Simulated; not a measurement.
# Energy loss in GaAs

GaAs in the cubic space group F4̄3m; a = 5.654 Å. The program computed the response with PBE, from independent transitions between the bands, on a mesh of 10 × 10 × 10 k-points, with Gaussian lines of 0.17 eV full width, widened afterwards by a Gaussian of 0.60 eV.

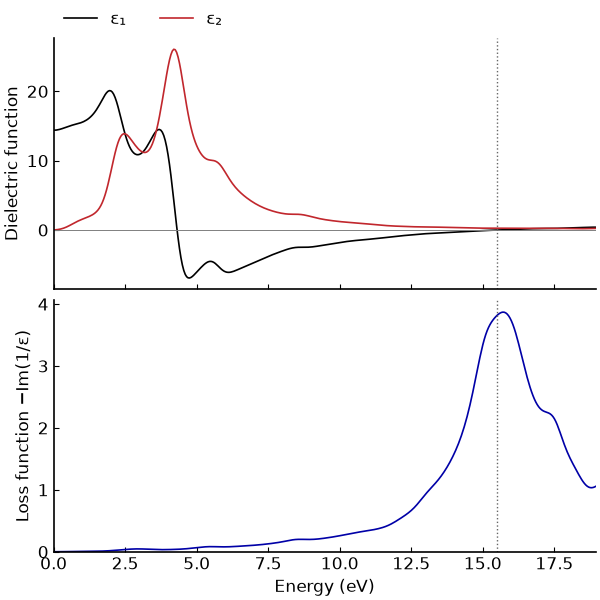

Of all losses up to 19 eV, where the spectrum ends, a fast electron suffers those of about 15.7 eV most readily: there the loss function peaks. Close by, at 15.5 eV (dotted), ε₁ rises through zero while ε₂ has fallen to 0.26: the mark of a plasmon.

The loss is that of the limit of small momentum transfer. Local fields are left out.

Cost of the run (SCF and optical response, PBE, GaAs, 2 atoms, k-mesh 7×7×7, cutoff 420 eV, dense mesh 10×10×10): 12 s of wall time on 4 threads of Arm Neoverse V1, shared host.
